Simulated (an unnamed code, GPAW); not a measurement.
## Ga2SO (model structure) sheet: optical absorption

Wanted: the polarisability per area and the absorbance of a Ga2SO (model structure) sheet. The cell was made here by substitution or stacking, whether or not such a phase is known. The cell is first relaxed with the unnamed code.

Calculated with GPAW 26.7.0; DFT, RPBE, plane-wave PAW (GPAW data sets), scalar-relativistic, RPA, optical limit.

### Step 1. Set-up

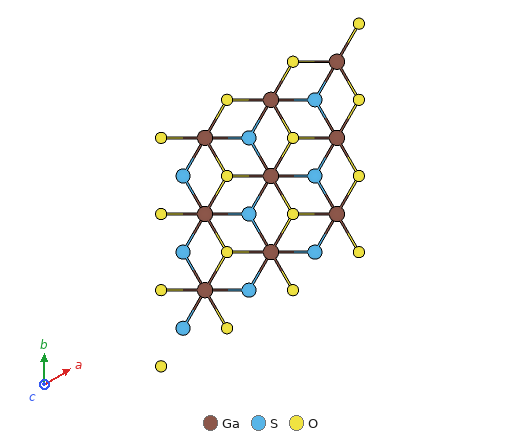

Start, viewed from above; gallium brown, sulfur blue, oxygen yellow. 3×3×1 cells are drawn. Bonds to atoms that aren't drawn are left out. Some periodic images of atoms are drawn too.

The cell holds 4 atoms: 2 Ga, 1 S and 1 O. Its edges and angles: a = 3.325 Å, b = 3.325 Å, c = 32.229 Å, α = 90.0°, β = 90.0°, γ = 60.0°. The S of the upper face replaced by O in a single layer of GaS. Vacuum lies along c. The height across the vacuum is the one that the program set for its solve, not the one typed.

### Step 2. Relaxation

The structure was built or cut out here, so it is relaxed before any spectrum is computed.

This step: DFT, RPBE, plane-wave PAW, default files, scalar-relativistic, relaxation (unnamed code).

input.yaml

```yaml
crystal:
  lattice:
    - [3.325040606, -2.9e-09, 0.0]
    - [1.6625203055, 2.879569632, 0.0]
    - [0.0, 0.0, 20.56739631]
  atoms:
    - { symbol: Ga, position: [0.6666666667, 0.6666666667, 0.55464821] }
    - { symbol: Ga, position: [0.6666666667, 0.6666666667, 0.44535179] }
    - { symbol: S, position: [0.3333333333, 0.3333333333, 0.39754954] }
    - { symbol: O, position: [0.0, 0.0, 0.60245046] }
  periodic: [true, true, false]
kpoints:
  mp_grid: { grid: [8, 8, 1] }
scf:
  occupations: { method: fermi_dirac, width: 0.05 }
hamiltonian:
  xc: rpbe
output:
  forces: true
  stress: true
relax:
  f_tol: 0.02
  max_steps: 50
  cell: {}
```

Started as:

```
> dft run input.yaml --threads 1 --pin off --max-ram 4096MiB --backend cpu --events-out ev --progress --plain --runs-dir out
```

Numbers of over 12 decimals in the logs are rounded to 6 here.

What it wrote:

```text
Warning: crystal.periodic: the lattice vector that does not repeat stood 0.000° off the slab's normal, 20.567 Å along it as the deck builds it. The run solves the slab on a vector along the normal, 32.229 Å long, with every atom where it was (on the deck's vector they left 16.35 Å outside them, and the widest stretch free of ions among them is 2.25 Å). A fractional position that the run reports is one of the run's ce [...]
crystal.periodic: the lattice vector that does not repeat stood 0.000° off the slab's normal, 20.567 Å along it as the deck builds it. The run solves the slab on a vector along the normal, 32.229 Å long, with every atom where it was (on the deck's vector they left 16.35 Å outside them, and the widest stretch free of ions among them is 2.25 Å). A fractional position that the run reports is one of the run's cell, which [...]
Engine: dft, aarch64-unknown-linux-gnu
Pseudopotentials: kind: paw
Pseudopotential: Ga, paw, valence charge 13, recommended cutoff 420 eV (normal), Ga.paw
Pseudopotential: S, paw, valence charge 6, recommended cutoff 420 eV (normal), S.paw
Pseudopotential: O, paw, valence charge 6, recommended cutoff 420 eV (normal), O.paw
Functional definition: RPBE
  parameter kappa = 0.804
  parameter beta = 0.066725
  exchange = rpbe_x(kappa = kappa, mu = beta*pi^2/3)
  correlation = pbe_c(beta = beta)
Crystal: 4 atoms, lattice volume = 308.578 Å³
Basis set: ecut = 420 eV, 6095 PW (Γ), exchange–correlation on 48×48×432 points (8 copies of the dense FFT grid, shifted against one another)
Bands: 23, of which v1, the nominal top of the filled ones, is band 19 counted from 1 (18 counted from 0)
Symmetry: 6 space group operations
Space group: P3m1 (ITA 156), of the structure as read, at distance tolerance 6.8e-5 Å
k-points: 10 of 64 (time reversal used)
Non-local potential: Ga, projectors of the file, l = 0: 2, l = 1: 2, l = 2: 3, l = 3: 1
Non-local potential: S, projectors of the file, l = 0: 2, l = 1: 2, l = 2: 2
Non-local potential: O, projectors of the file, l = 0: 2, l = 1: 2, l = 2: 1
PAW form: soft (Blöchl's): semilocal exchange-correlation on the pseudo side does not see the compensation charge
PAW frozen core: Ga, regenerated for the run's functional, and the local potential with it (the file was generated under x = pbe(κ = 0.804, μ = 0.219515), c = pbe(β = 0.066725))
PAW frozen core: S, regenerated for the run's functional, and the local potential with it (the file was generated under x = pbe(κ = 0.804, μ = 0.219515), c = pbe(β = 0.066725))
PAW frozen core: O, regenerated for the run's functional, and the local potential with it (the file was generated under x = pbe(κ = 0.804, μ = 0.219515), c = pbe(β = 0.066725))
PAW one-centre angular grid: Ga, 590 points (default); XC on 64 Gauss nodes
PAW one-centre angular grid: S, 110 points (default); XC on 64 Gauss nodes
PAW one-centre angular grid: O, 110 points (default); XC on 64 Gauss nodes
Initial density: superposition of atomic densities (neutral atoms: chi_scale 0, normalization atom), corrected by the library's trained network
Initial wavefunctions: pseudopotential atomic-orbital guess
Functional: x = rpbe, c = pbe(β = 0.066725)
SCF iter   1: F=—  HF=-9051.971872 eV  |F-HF|=—  |Δ(HF+E_count)|=         —  Δρ=1.82e-3  dr2=9.31e-3  ethr=1.77e-3  ⟨swp⟩=12.1  Hψ=1677  notcnv=0
preconditioner: auto → Resta (q_TF=auto, 1.924 Å⁻¹)  ε∞=1.8  [insulator: Δε(μ)=2.445 eV  Ē_g=14.785 eV  σ=0.050 eV  W_gap=1.00  n_scr=18 (ndim 8)  ℏωp=13.0 eV  f_vac=0.767  D(μ)=0.00/eV (n_scr^D=0)  ε∞_Penn≈1.8  vacuum switching on, ρ_ref=1.6e-2 e/Å³]
SCF iter   2: F=—  HF=-9051.968546 eV  |F-HF|=—  |Δ(HF+E_count)|=   3.33e-3  Δρ=7.54e-4  dr2=1.52e-3  ethr=2.45e-5  ⟨swp⟩=3.1  Hψ=755  notcnv=0
SCF iter   3: F=—  HF=-9051.968817 eV  |F-HF|=—  |Δ(HF+E_count)|=   2.71e-4  Δρ=3.83e-4  dr2=4.57e-4  ethr=4.01e-6  ⟨swp⟩=3.0  Hψ=450  notcnv=0
SCF iter   4: F=—  HF=-9051.969140 eV  |F-HF|=—  |Δ(HF+E_count)|=   3.23e-4  Δρ=2.83e-4  dr2=3.20e-4  ethr=1.20e-6  ⟨swp⟩=3.1  Hψ=495  notcnv=0
SCF iter   5: F=—  HF=-9051.969140 eV  |F-HF|=—  |Δ(HF+E_count)|=   1.57e-7  Δρ=1.03e-4  dr2=9.81e-5  ethr=8.41e-7  ⟨swp⟩=3.0  Hψ=390  notcnv=0
SCF iter   6: F=—  HF=-9051.969104 eV  |F-HF|=—  |Δ(HF+E_count)|=   3.65e-5  Δρ=3.44e-5  dr2=3.57e-6  ethr=2.58e-7  ⟨swp⟩=2.3  Hψ=303  notcnv=0
SCF iter   7: F=—  HF=-9051.969107 eV  |F-HF|=—  |Δ(HF+E_count)|=   3.43e-6  Δρ=1.34e-5  dr2=5.58e-7  ethr=9.39e-9  ⟨swp⟩=3.2  Hψ=486  notcnv=0
SCF iter   8: F=-9051.969108 eV  HF=-9051.969108 eV  |F-HF|=5.63e-8  |Δ(HF+E_count)|=   8.46e-7  Δρ=4.63e-6  dr2=6.07e-8  ethr=2.63e-10  ⟨swp⟩=5.2  Hψ=1412  notcnv=0
SCF 1 converged in 8 iterations: F = -9051.969108 eV  dr2 = 6.07e-8
  greatest PAW one-centre occupation: 0.995 electrons in one spin orbital (limit 2), on the Ga atom at site 0 (counted from 0), in its partial waves of l = 2
relax step   1: F+E_penalty+E_count = -9051.96910786 eV  Δ(F+E_penalty+E_count) = +0.000e0 eV  max|allowed force component| = 5.270e0 eV/Å  Δτ_max = 0.0000 Å  P = +6.744 N/m  Ω = 308.578 Å³  fix = [c, alpha, beta]  reactions: c +0.000 N/m  (8 SCF iters, dr2 threshold 1.00e-7 eV, accepted)
Crystal: 4 atoms, lattice volume = 319.130 Å³
Basis set: ecut = 420 eV, 6287 PW (Γ), exchange–correlation on 48×48×432 points (8 copies of the dense FFT grid, shifted against one another)
Initial density: handed on by an earlier stage of this run
Initial wavefunctions: those handed on with the density
iter 1 solved again at ethr=2.08e-3 eV; its pass at ethr=3.10e-3 eV (dr2=7.90e-1 eV) is discarded
SCF iter   1: F=—  HF=-9053.293496 eV  |F-HF|=—  |Δ(HF+E_count)|=         —  Δρ=1.16e-2  dr2=7.99e-1  ethr=2.08e-3  ⟨swp⟩=2.0  Hψ=1728  notcnv=0
preconditioner: auto → Resta (q_TF=auto, 1.914 Å⁻¹)  ε∞=1.8  [insulator: Δε(μ)=2.078 eV  Ē_g=14.793 eV  σ=0.050 eV  W_gap=1.00  n_scr=18 (ndim 8)  ℏωp=12.8 eV  f_vac=0.764  D(μ)=0.00/eV (n_scr^D=0)  ε∞_Penn≈1.8  vacuum switching on, ρ_ref=1.6e-2 e/Å³]
SCF iter   2: F=—  HF=-9053.214028 eV  |F-HF|=—  |Δ(HF+E_count)|=   7.95e-2  Δρ=7.75e-3  dr2=7.53e-1  ethr=2.08e-3  ⟨swp⟩=5.1  Hψ=687  notcnv=0
SCF iter   3: F=—  HF=-9053.141163 eV  |F-HF|=—  |Δ(HF+E_count)|=   7.29e-2  Δρ=4.43e-3  dr2=1.32e-1  ethr=1.98e-3  ⟨swp⟩=4.0  Hψ=431  notcnv=0
SCF iter   4: F=—  HF=-9053.123255 eV  |F-HF|=—  |Δ(HF+E_count)|=   1.79e-2  Δρ=2.17e-3  dr2=1.07e-2  ethr=3.46e-4  ⟨swp⟩=3.3  Hψ=502  notcnv=0
SCF iter   5: F=—  HF=-9053.122578 eV  |F-HF|=—  |Δ(HF+E_count)|=   6.77e-4  Δρ=7.64e-4  dr2=7.72e-4  ethr=2.80e-5  ⟨swp⟩=2.6  Hψ=437  notcnv=0
[...]
SCF iter   4: F=—  HF=-9053.210984 eV  |F-HF|=—  |Δ(HF+E_count)|=   3.88e-4  Δρ=5.00e-4  dr2=6.85e-4  ethr=1.02e-5  ⟨swp⟩=3.2  Hψ=542  notcnv=0
SCF iter   5: F=—  HF=-9053.210980 eV  |F-HF|=—  |Δ(HF+E_count)|=   4.31e-6  Δρ=1.44e-4  dr2=6.01e-5  ethr=1.80e-6  ⟨swp⟩=2.3  Hψ=425  notcnv=0
SCF iter   6: F=—  HF=-9053.210942 eV  |F-HF|=—  |Δ(HF+E_count)|=   3.77e-5  Δρ=5.23e-5  dr2=8.07e-6  ethr=1.58e-7  ⟨swp⟩=3.5  Hψ=496  notcnv=0
SCF iter   7: F=-9053.210946 eV  HF=-9053.210946 eV  |F-HF|=1.79e-7  |Δ(HF+E_count)|=   4.19e-6  Δρ=1.14e-5  dr2=2.85e-7  ethr=1.05e-9  ⟨swp⟩=5.2  Hψ=1437  notcnv=0
SCF 3 converged in 7 iterations: F = -9053.210946 eV  dr2 = 2.85e-7
  greatest PAW one-centre occupation: 0.996 electrons in one spin orbital (limit 2), on the Ga atom at site 0 (counted from 0), in its partial waves of l = 2
relax step   3: F+E_penalty+E_count = -9053.21094623 eV  Δ(F+E_penalty+E_count) = -8.794e-2 eV  max|allowed force component| = 3.040e-1 eV/Å  Δτ_max = 0.0689 Å  P = +0.854 N/m  Ω = 320.541 Å³  energy of the carried Pulay correction = -3.183e-3 eV  fix = [c, alpha, beta]  reactions: c +0.000 N/m  (7 SCF iters, dr2 threshold 4.00e-7 eV, accepted)
[...]
relax step   4: F+E_penalty+E_count = -9053.21865917 eV  Δ(F+E_penalty+E_count) = -7.713e-3 eV  max|allowed force component| = 4.809e-2 eV/Å  Δτ_max = 0.0208 Å  P = +0.273 N/m  Ω = 323.502 Å³  energy of the carried Pulay correction = -3.953e-3 eV  fix = [c, alpha, beta]  reactions: c +0.000 N/m  (7 SCF iters, dr2 threshold 4.00e-7 eV, accepted)
[...]
relax step   5: F+E_penalty+E_count = -9053.21891809 eV  Δ(F+E_penalty+E_count) = -2.589e-4 eV  max|allowed force component| = 1.720e-3 eV/Å  Δτ_max = 0.0046 Å  P = +0.061 N/m  Ω = 324.597 Å³  energy of the carried Pulay correction = -4.236e-3 eV  fix = [c, alpha, beta]  reactions: c +0.000 N/m  (6 SCF iters, dr2 threshold 1.45e-7 eV, accepted)
[...]
relax step   6: F+E_penalty+E_count = -9053.21886311 eV  Δ(F+E_penalty+E_count) = +5.498e-5 eV  max|allowed force component| = 2.285e-3 eV/Å  Δτ_max = 0.0009 Å  P = +0.009 N/m  Ω = 324.883 Å³  energy of the carried Pulay correction = -4.309e-3 eV  fix = [c, alpha, beta]  reactions: c +0.000 N/m  (6 SCF iters, dr2 threshold 4.67e-9 eV, accepted)
[...]
relax step   7: F+E_penalty+E_count = -9053.22456013 eV  Δ(F+E_penalty+E_count) = -5.697e-3 eV  max|allowed force component| = 2.449e-3 eV/Å  Δτ_max = 0.0000 Å  P = +0.105 N/m  Ω = 324.883 Å³  fix = [c, alpha, beta]  reactions: c +0.000 N/m  stress off target by 1.05e-1 N/m on what of the cell is left free  SCF on the basis re-selected at this cell (its energy is not comparable with the rows above)  (10 SCF iters)
[...]
relax step   8: F+E_penalty+E_count = -9053.22447991 eV  Δ(F+E_penalty+E_count) = +8.021e-5 eV  max|allowed force component| = 6.152e-4 eV/Å  Δτ_max = 0.0016 Å  P = +0.008 N/m  Ω = 325.418 Å³  energy of the carried Pulay correction = -1.388e-4 eV  fix = [c, alpha, beta]  reactions: c +0.000 N/m  (6 SCF iters, dr2 threshold 1.37e-8 eV, accepted)
iter 1 solved again at ethr=7.68e-7 eV; its pass at ethr=3.10e-3 eV (dr2=2.92e-4 eV) is discarded
SCF iter   1: F=—  HF=-9053.222927 eV  |F-HF|=—  |Δ(HF+E_count)|=         —  Δρ=6.95e-5  dr2=3.82e-7  ethr=7.68e-7  ⟨swp⟩=5.1  Hψ=2453  notcnv=0
eigensolver tolerance schedule: the retry pair's looser diagonalisation over-reported the residual by 763.93 of it (diagonalisation noise at 0.23 of the residual, at the tolerance the schedule requests for it); recorded, not acted on — ethr = c·dr2/N_el stays at c = 1.0e-1
preconditioner: auto → Resta (q_TF=auto, 1.907 Å⁻¹)  ε∞=1.8  [insulator: Δε(μ)=1.504 eV  Ē_g=14.641 eV  σ=0.050 eV  W_gap=1.00  n_scr=18 (ndim 8)  ℏωp=12.7 eV  f_vac=0.761  D(μ)=0.00/eV (n_scr^D=0)  ε∞_Penn≈1.8  vacuum switching on, ρ_ref=1.6e-2 e/Å³]
SCF iter   2: F=—  HF=-9053.223973 eV  |F-HF|=—  |Δ(HF+E_count)|=   1.05e-3  Δρ=3.48e-5  dr2=1.05e-7  ethr=1.00e-9  ⟨swp⟩=4.3  Hψ=676  notcnv=0
SCF iter   3: F=—  HF=-9053.224584 eV  |F-HF|=—  |Δ(HF+E_count)|=   6.11e-4  Δρ=8.25e-6  dr2=1.49e-7  ethr=2.76e-10  ⟨swp⟩=3.3  Hψ=499  notcnv=0
SCF iter   4: F=—  HF=-9053.224634 eV  |F-HF|=—  |Δ(HF+E_count)|=   5.01e-5  Δρ=3.47e-6  dr2=5.71e-8  ethr=2.76e-10  ⟨swp⟩=3.6  Hψ=475  notcnv=0
SCF iter   5: F=—  HF=-9053.224651 eV  |F-HF|=—  |Δ(HF+E_count)|=   1.66e-5  Δρ=1.38e-6  dr2=3.10e-9  ethr=1.50e-10  ⟨swp⟩=2.3  Hψ=284  notcnv=0
SCF iter   6: F=—  HF=-9053.224657 eV  |F-HF|=—  |Δ(HF+E_count)|=   5.77e-6  Δρ=4.74e-7  dr2=9.14e-10  ethr=8.16e-12  ⟨swp⟩=3.1  Hψ=472  notcnv=0
SCF iter   7: F=—  HF=-9053.224658 eV  |F-HF|=—  |Δ(HF+E_count)|=   1.06e-6  Δρ=1.13e-7  dr2=3.48e-11  ethr=2.40e-12  ⟨swp⟩=2.8  Hψ=356  notcnv=0
SCF iter   8: F=-9053.224658 eV  HF=-9053.224658 eV  |F-HF|=1.30e-9  |Δ(HF+E_count)|=   1.41e-7  Δρ=4.53e-8  dr2=3.92e-12  ethr=1.00e-12  ⟨swp⟩=8.9  Hψ=1504  notcnv=0
SCF 9 converged in 8 iterations: F = -9053.224658 eV  dr2 = 3.92e-12
relax step   9: F+E_penalty+E_count = -9053.22465792 eV  Δ(F+E_penalty+E_count) = -1.780e-4 eV  max|allowed force component| = 5.929e-4 eV/Å  Δτ_max = 0.0000 Å  P = +0.009 N/m  Ω = 325.418 Å³  fix = [c, alpha, beta]  reactions: c +0.000 N/m  stress off target by 8.70e-3 N/m on what of the cell is left free  SCF on the basis re-selected at this cell (its energy is not comparable with the rows above)  (8 SCF iters)
basis re-selected at this cell: Δ(F+E_penalty+E_count) = -1.780e-4 eV, ΔP = +0.001 N/m vs the last step (what re-selecting the basis moved, of the pressure what is left beyond the Pulay correction that the steps carried, after the strain that the cell walked since its last selection, with what the two solves' SCF thresholds leave and, on support functions, any second-order correction that the steps lacked; it is no m [...]
SCF converged after 8 iterations
Free energy (F): -9053.224658 eV
Harris-Foulkes:  -9053.224658 eV  (|F-HF|=1.30e-9)
Internal energy: -9053.224658 eV  (E = F + TS)
E sigma→0 (E₀):  -9053.224658 eV
Entropy (-TS):   -0.000000 eV (-0.000 meV/atom)
Fermi energy:    -5.330836 eV
--- Per-component energies (eV) ---
  E_band       = -610.470071
  E_kinetic    = 509.203531
  E_local      = -84118.998029  (includes V_loc(G=0)·N_el)
  E_nonlocal   = 927.965299
  E_hartree    = 41616.016272
  E_xc         = -307.517499
  E_vxc        = -294.256881  (∫ρ·V_xc dr)
  E_paw        = -4755.265650  (= ΣΔE_a)
  E_vpaw       = -866.418632  (= ΣTr[D̂ρ^β])
  E_aug_tail   = 0.002114  (compensation charges beyond the density's cutoff)
  E_ewald      = 37075.674914
  E_core_change = -0.305609  (= ΣΔE_core)
  E_smearing   = -0.000000  (= −TS)
  E_closure    = -0.000000  (closes the sum)
  Σ components = -9053.224658   (vs F -9053.224658, Δ=0.00e0)
--- Forces (eV/Å), atoms counted from 1 ---
  atom   1  Ga     0.00000000     0.00000000    -0.00059326
  atom   2  Ga    -0.00000000    -0.00000000     0.00051724
  atom   3  S     -0.00000000     0.00000000     0.00027833
  atom   4  O      0.00000000     0.00000000    -0.00020362
  max |Σ_I F_I| component: 1.30e-6 eV/Å
--- 2D stress c σ (N/m, compression-positive) ---
        0.008698       0.000000      -0.000000
        0.000000       0.008698      -0.000000
       -0.000000      -0.000000       0.000000
  P = ½ c Tr σ = 0.0087 N/m
--- Relaxed structure (7 steps of the walk, 7 accepted, 2 SCFs on fresh bases) ---
  F+E_penalty+E_count = -9053.22465792 eV   max|allowed force component| = 5.929e-4 eV/Å   (the final SCF, on the basis selected at the relaxed cell)
  cell:  # Å, volume = 325.4181 Å³
    - [3.414563, -2.9712760379714324e-9, 0]
    - [1.707282, 2.957098, 0]
    - [0, 0, 32.228557]
  atoms:
    - { symbol: Ga, position: [0.666667, 0.666667, 0.362883] }
    - { symbol: Ga, position: [0.666667, 0.666667, 0.285071] }
    - { symbol: S, position: [0.333333, 0.333333, 0.247917] }
    - { symbol: O, position: [-9.33464453714557e-18, 0, 0.380475] }
```

Wall time 48 s (1 thread of Arm Neoverse V2, shared host); peak memory 0.46 GiB.

With the open boundary the program solves in a cell lengthened to 32.2 Å along the normal; volumes below are of that cell.

The steps of the relaxation:

```csv
step,energy less that of the first step (eV),largest force component (eV/Å),volume (Å³)
1,0.0000,5.2702,308.58
2,-1.1539,1.2504,319.13
3,-1.2418,0.3040,320.54
4,-1.2496,0.0481,323.50
5,-1.2498,0.0017,324.60
6,-1.2498,0.0023,324.88
7*,-1.2555,0.0024,324.88
8,-1.2554,0.0006,325.42
9*,-1.2555,0.0006,325.42
```

Relaxation steps marked * repeat the geometry before them on a plane-wave basis chosen anew for their cell, so energy and pressure can jump there.

The run keeps the 6 symmetry operations that it works with, so distortions that break them were not tested.

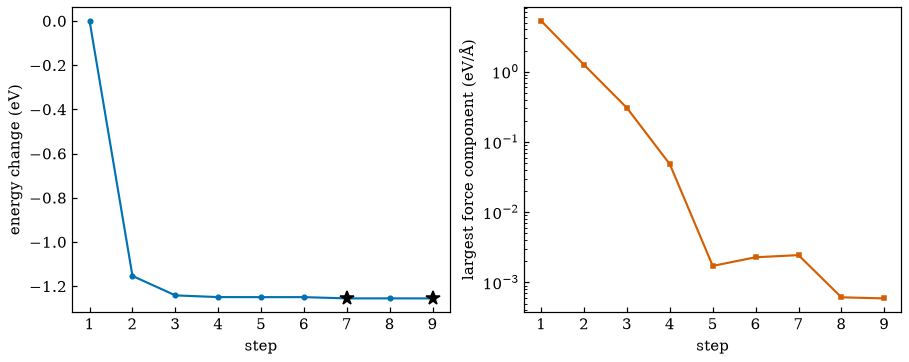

Energy and largest force along the relaxation. Stars mark steps on a basis chosen anew.

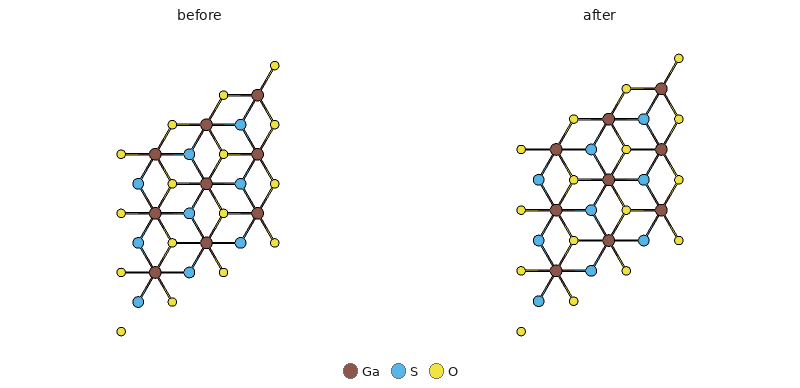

The structure before and after the relaxation, drawn at the same scale. Bonds to atoms that aren't drawn are left out.

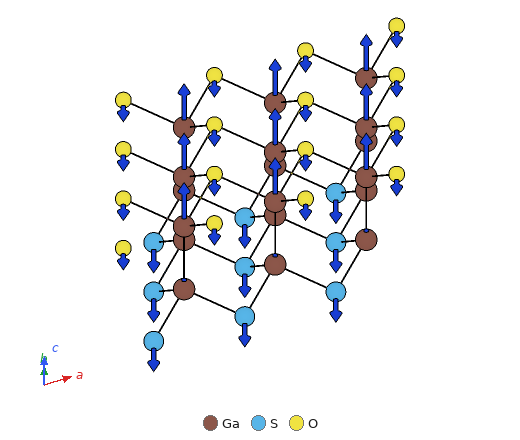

Displacements in the relaxation, exaggerated, measured against the changing cell; the longest in the cell stands for 0.29 Å. Bonds to atoms that aren't drawn are left out. 3×3×1 cells are drawn. Some periodic images of atoms are drawn too.

| cell as run | before | after | change |
| --- | --- | --- | --- |
| a (Å) | 3.325 | 3.415 | +2.7 % |
| b (Å) | 3.325 | 3.415 | +2.7 % |

The atoms that moved most (Å, along periodic axes as changes of fractional coordinates times the final cell, across vacuum about the mean position):

```csv
atom,dx,dy,dz,length
Ga1,0.000,0.000,0.288,0.288
S3,0.000,0.000,-0.187,0.187
O4,0.000,0.000,-0.129,0.129
Ga2,0.000,0.000,0.028,0.028
```

Final coordinates:

```xyz
4
Lattice="3.4146 0.0000 0.0000 1.7073 2.9571 0.0000 0.0000 0.0000 32.2286" Properties=species:S:1:pos:R:3
Ga    3.4146    1.9714   11.6952
Ga    3.4146    1.9714    9.1874
S     1.7073    0.9857    7.9900
O     0.0000    0.0000   12.2622
```

The relaxation ends with a largest force component of 5.9e-4 eV/Å.

(Continued in part 2 of 2.)

[Machine, clock and banner lines and Python warnings are left out of the logs.]

[Logs are printed without paths, hosts, clocks, repeated set-up lines and the standing remarks that a program may print on its own settings, such as how far it seeks lower states.]

[Hosts, paths, dates, database ids (printed as entryN), source tags and the programs' standing remarks are cut or masked in the printed files.]
